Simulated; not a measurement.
# Infrared lines of BAs

BAs (space group P6₃mc, No. 186), with a = 3.329 Å and c = 5.514 Å. Zone-centre modes computed with LDA by linear response (a plane-wave cutoff of 420 eV and 9 × 9 × 6 k-points), at the computed lattice constants. Each line is drawn with a width of 12 cm⁻¹, chosen for the plot; the lines are those of transverse modes, and the longitudinal ones of polar modes lie higher.

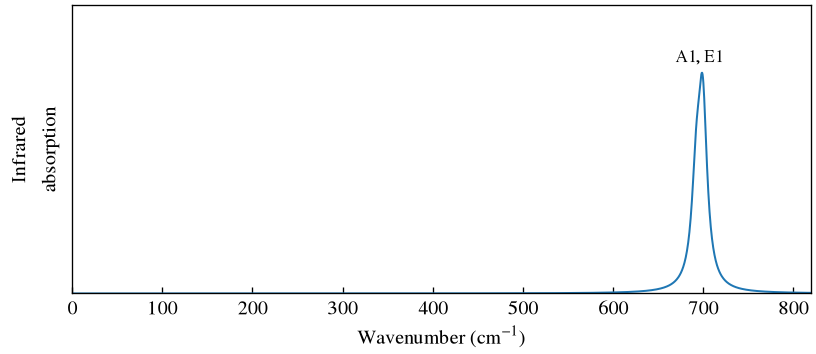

The primitive cell has four atoms, so there are 9 optical modes at the zone centre; they fall on six frequencies. In the infrared spectrum the E1 mode at 699.3 cm⁻¹ is the strongest.

| frequency (cm⁻¹) | modes | infrared (strongest = 100) |
| --- | --- | --- |
| 133.4 | 2 | 0 |
| 314.4 | 1 | 0 |
| 672.9 | 2 | 0 |
| 692.2 | 1 | 51 |
| 699.3 | 2 | 100 |
| 713.8 | 1 | 0 |

BAs normally takes another structure (F4̄3m).

Cost of the run (DFPT phonons, LDA, BAs, 4 atoms, k-mesh 9×9×6, cutoff 420 eV): 72 s of wall time on 2 threads of Intel Xeon 6975P-C (Granite Rapids), shared host.
